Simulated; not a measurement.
# MgSe: absorption of a single sheet

A sheet of MgSe, a = 4.521 Å in the plane. Its cell was built from a single layer of ZnSe, with all Zn replaced by Mg. The response was computed with PBE and spin–orbit coupling, from independent transitions between the bands, on a mesh of 10 × 10 × 1 k-points, with Gaussian lines of 0.17 eV full width. The curve is for a free sheet in a vacuum, with light falling on it at a right angle.

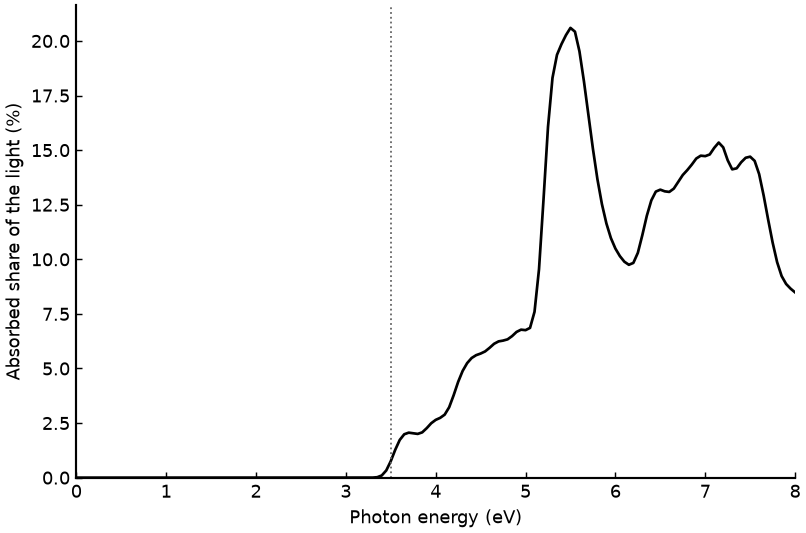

The dotted line marks the smallest vertical gap on the mesh, 3.50 eV. In the range drawn absorption is strongest at 5.5 eV, where the sheet takes up 20.6 % of the light. At 5 eV it absorbs 6.8 %.

The attraction between electron and hole, which binds excitons especially strongly in sheets, is left out. Local fields are left out too. PBE as a rule gives too small a gap, which the missing attraction, strong in sheets, offsets in part. Whether the sheet is stable in this form isn't tested.

Measured cost: 2.8 min on 4 threads of Intel Xeon Platinum 8488C (Sapphire Rapids), shared host (SCF and optical response, PBE, spin-orbit, MgSe, 4 atoms, k-mesh 6×6×1, cutoff 420 eV, dense mesh 10×10×1).
